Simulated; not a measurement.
## Formation energy and levels of the substitutional impurity Au_Al in Al2O3 (R-3c)

Charge states of Au_Al in Al2O3 (R-3c), set against the band edges. Model: a cell of 80 host atoms with 1 Al taken out and 1 Au put in.

Program: an electronic-structure code. Level of theory: place-levels on PBEsol runs: charge-transition levels and formation energies with image-charge correction and potential alignment at the atomic sites; PAW set soft_1. Results are calculated unless marked as measured.

Experimental background.

For Al2O3, alpha (corundum) (high-purity reference sample), “Multi-petahertz electron interference in Cr:Al2O3 solid-state material” (2018, pmc:5906618) quotes earlier work: band gap (optical band gap of host from absorption) 8.7 eV [literature value quoted for a high-purity sample; optical absorption edge, temperature …].

## Step 1: The structure

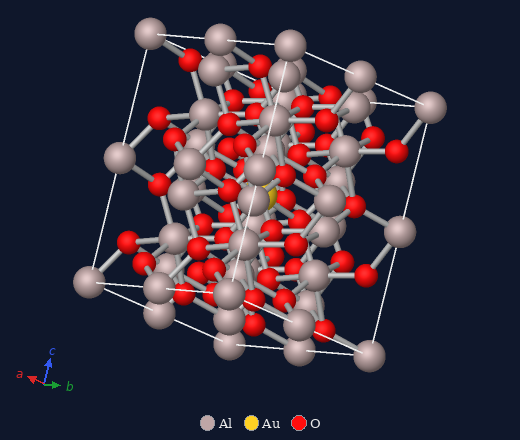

Start, viewed from a free direction; aluminium light grey, gold yellow, oxygen red. Bonds to atoms that aren't drawn are left out. Some periodic images of atoms are drawn too.

The cell holds 80 atoms: 31 Al, 1 Au and 48 O. Cell: a = 10.278 Å, b = 10.278 Å, c = 10.278 Å, α = 55.3°, β = 55.3°, γ = 55.3°. It derives from Al2O3 (space group R-3c). Nearest the centre at fractional (0.426, 0.426, 0.426): Au2 at 0.00 Å, O49 at 1.86 Å, O20 at 1.86 Å, O26 at 1.86 Å, O47 at 1.97 Å, O25 at 1.97 Å, O18 at 1.97 Å, Al1 at 2.66 Å.

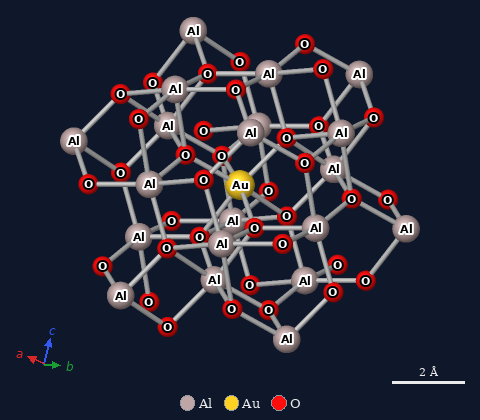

The atoms within 5 Å of the centre.

Known beforehand: the electronic dielectric constant, (3.29, 3.29, 3.26), and the static one, (9.66, 9.66, 11.75), from a response run on this crystal (DFPT, PBEsol) at that run's own cell.

The cell's shortest repeat is 9.5 Å.

## Step 2: The runs of each charge state

A transition level is the Fermi level at which two charge states cost the same, so each charge needs its own total energy, at its own relaxed structure.

Random displacements of about 0.05 Å break the site symmetry at the start, so that the relaxation can reach a distorted minimum if there is one. Forces are taken at one point at (¼, ¼, ¼). The cell holds 2 electrons more than the neutral one, with a uniform background that keeps it neutral on the whole.

The sampling was tested on the host first: at the k-points planned (1x1x1 shifted 0.25 0.25 0.25) its energy lies 0.004 eV an atom from the dense-mesh value, under the bound of 0.02 eV set for this test; that bounds the host's error, not the defect's.

One state's input; the others differ in charge, spin, start and seed, and in occupations where the table says so.

The input, qm2.relax_smeared/input.yaml:

```yaml
crystal:
  lattice:
    - [4.77330533, 2.75586912, 8.67524507]
    - [-4.77330533, 2.75586912, 8.67524507]
    - [0.0, -5.51173823, 8.67524507]
  atoms:
    - { symbol: Al, position: [0.3239766, 0.3239766, 0.3239766] }
    - { symbol: Au, position: [0.4260234, 0.4260234, 0.4260234] }
[... 8 atom lines left out ...]
    - { symbol: Al, position: [0.3239766, 0.3239766, 0.8239766] }
[... 4 atom lines left out ...]
    - { symbol: O, position: [0.47208415, 0.125, 0.77791585] }
[... 1 atom line left out ...]
    - { symbol: O, position: [0.375, 0.22208415, 0.52791585] }
[... 1 atom line left out ...]
    - { symbol: O, position: [0.27791585, 0.47208415, 0.625] }
    - { symbol: Al, position: [0.3239766, 0.8239766, 0.3239766] }
[... 3 atom lines left out ...]
    - { symbol: O, position: [0.22208415, 0.52791585, 0.375] }
    - { symbol: O, position: [0.47208415, 0.625, 0.27791585] }
[... 2 atom lines left out ...]
    - { symbol: O, position: [0.125, 0.77791585, 0.47208415] }
[... 3 atom lines left out ...]
    - { symbol: Al, position: [0.0739766, 0.5739766, 0.5739766] }
[... 4 atom lines left out ...]
    - { symbol: O, position: [0.375, 0.72208415, 0.52791585] }
[... 2 atom lines left out ...]
    - { symbol: Al, position: [0.8239766, 0.3239766, 0.3239766] }
[... 5 atom lines left out ...]
    - { symbol: O, position: [0.52791585, 0.375, 0.22208415] }
[... 1 atom line left out ...]
    - { symbol: O, position: [0.625, 0.27791585, 0.47208415] }
    - { symbol: O, position: [0.77791585, 0.47208415, 0.125] }
[... 2 atom lines left out ...]
    - { symbol: Al, position: [0.5739766, 0.0739766, 0.5739766] }
[... 3 atom lines left out ...]
    - { symbol: O, position: [0.52791585, 0.375, 0.72208415] }
[... 5 atom lines left out ...]
    - { symbol: Al, position: [0.5739766, 0.5739766, 0.0739766] }
[... 1 atom line left out ...]
    - { symbol: O, position: [0.72208415, 0.52791585, 0.375] }
[... 14 atom lines left out ...]
    - { symbol: O, position: [0.77791585, 0.97208415, 0.625] }
  host:
    repeats: [2, 2, 2]
    atoms:
      - { symbol: Al, position: [0.6479532, 0.6479532, 0.6479532] }
      - { symbol: Al, position: [0.8520468, 0.8520468, 0.8520468] }
      # ... 8 more atoms of the perfect host
total_charge: -2
basis:
  ecutwfc: 420
  xc_grid: 2
hamiltonian:
  xc: pbesol
  pseudopotentials: { kind: paw, paw: { folder: soft_1 }, xc_functional: pbe }
kpoints:
  mp_grid: { grid: [1, 1, 1], shift: [0.25, 0.25, 0.25] }
scf:
  occupations: { method: fermi_dirac, width: 0.01 }
  max_iter: 60
output:
  forces: true
  charged_corrections:
    epsilon: [3.29, 3.29, 3.26]
    static_epsilon: [9.66, 9.66, 11.75]
    defect_position: [0.426023, 0.426023, 0.426023]
relax:
  f_tol: 0.02
  max_steps: 80
  random_displacement: { amplitude: 0.05, seed: 2350 }
checkpoint:
  write: "../qm2.relax_smeared.run"
  compress: false
  write_wavefunctions: true
  write_every: 100000
```

On the command line:

```sh
dft run input.yaml --threads 4 --pin off --max-ram 7536MiB --backend cpu --events-out ev --progress --plain --runs-dir out
```

The relaxed structure is kept and the sampling changed to a 2×2×2 shifted mesh.

The run of this state that the levels use, under PBEsol:

The input, qm2.point/input.yaml:

```yaml
crystal:
  checkpoint: "../qm2.relax_smeared.run"
  host: checkpoint
total_charge: -2
basis:
  ecutwfc: 420
  xc_grid: 2
hamiltonian:
  xc: pbesol
  pseudopotentials: { kind: paw, paw: { folder: soft_1 }, xc_functional: pbe }
kpoints:
  mp_grid: { grid: [2, 2, 2], shift: [0.5, 0.5, 0.5] }
scf:
  occupations: { method: fermi_dirac, width: 0.01 }
  max_iter: 60
output:
  forces: true
  eigenvalues: true
  charged_corrections:
    epsilon: [3.29, 3.29, 3.26]
    static_epsilon: [9.66, 9.66, 11.75]
    defect_position: [0.426023, 0.426023, 0.426023]
  eigenstates: { localisation: true }
  populations: true
checkpoint:
  read: "../qm2.relax_smeared.run"
  write: "../qm2.point.run"
  compress: false
  write_wavefunctions: false
  write_every: 100000
```

Relaxations under PBEsol at one point at (¼, ¼, ¼); times on 4 threads of Arm Neoverse V1, shared host:

| charge | moment (μB) | occupations | outcome | steps | largest displacement against the far atoms (Å) | time |
| --- | --- | --- | --- | --- | --- | --- |
| −2 | 0 | fixed | not converged | - | - | 36 s |
| −2 | 0 | fermi-dirac | converged | 8 | 0.71 | 91 s |
| −1 | 1 | fixed | converged | 10 | 0.36 | 3.5 min |
| 0 | 0 | fixed | converged | 9 | 0.30 | 1.8 min |
| 0 | 2 | fixed | converged | 6 | 0.24 | 1.9 min |
| +1 | 1 | fixed | converged | 12 | 0.24 | 4.1 min |
| +1 | 3 | fixed | converged | 9 | 0.24 | 3.6 min |
| −2 | 2 | fixed | converged | 17 | 0.43 | 5 min |

Single points under PBEsol at a 2×2×2 shifted mesh; times on 4 threads of Arm Neoverse V1, shared host:

| charge | moment (μB) | occupations | outcome | time |
| --- | --- | --- | --- | --- |
| −2 | 0 | fermi-dirac | converged | 61 s |
| −1 | 1 | fermi-dirac | converged | 2.4 min |
| 0 | 0 | fermi-dirac | converged | 65 s |
| 0 | 2 | fermi-dirac | converged | 2.7 min |
| +1 | 1 | fermi-dirac | converged | 2.4 min |
| +1 | 3 | fermi-dirac | converged | 2.8 min |
| −2 | 2 | fermi-dirac | converged | 2.5 min |

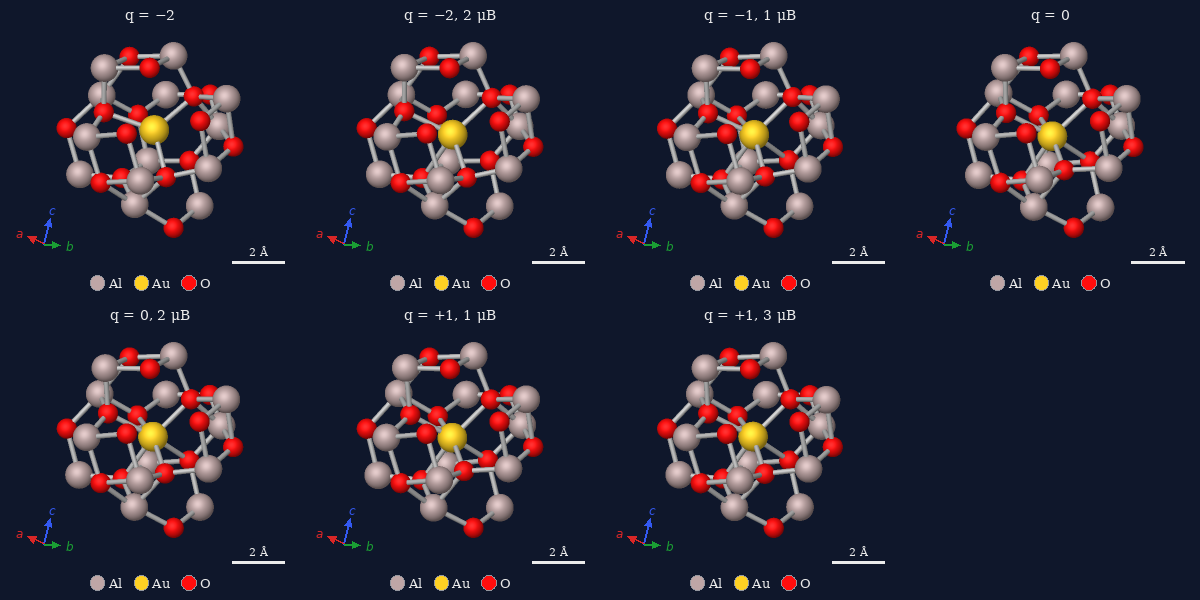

The structures near the centre after relaxation with PBEsol, by charge.

Distances (Å) from Au2 to the nearest atoms after relaxation with PBEsol:

| charge | moment (μB) | 1. | 2. | 3. | 4. | 5. | 6. |
| --- | --- | --- | --- | --- | --- | --- | --- |
| −2 | 0 | O 2.07 | O 2.07 | O 2.07 | O 2.68 | O 2.68 | O 2.68 |
| −2 | 2 | O 2.08 | O 2.11 | O 2.13 | O 2.34 | O 2.47 | O 2.49 |
| −1 | 1 | O 2.04 | O 2.08 | O 2.09 | O 2.25 | O 2.39 | O 2.41 |
| 0 | 0 | O 1.95 | O 2.01 | O 2.10 | O 2.11 | O 2.26 | O 2.26 |
| 0 | 2 | O 2.06 | O 2.06 | O 2.06 | O 2.18 | O 2.18 | O 2.18 |
| +1 | 1 | O 1.99 | O 1.99 | O 2.03 | O 2.03 | O 2.11 | O 2.18 |
| +1 | 3 | O 2.04 | O 2.04 | O 2.05 | O 2.20 | O 2.20 | O 2.20 |

(Continued in part 2 of 2.)

[Logs are printed without paths, hosts, clocks, repeated set-up lines and the standing remarks that a program may print on its own settings, such as how far it seeks lower states.]

[Hosts, paths, dates, database ids (printed as entryN), source tags and the programs' standing remarks are cut or masked in the printed files.]

[Where a table of states has a column of steps, it counts the stored structures, which are thinned; the runs took as many ionic steps or more.]

[A defect's name tells the site on which it was built; relaxed atoms can leave that site.]

[For some hosts the program warned that the k-mesh of the response run may be too coarse for force constants and the static dielectric constant; such warnings are not shown here.]
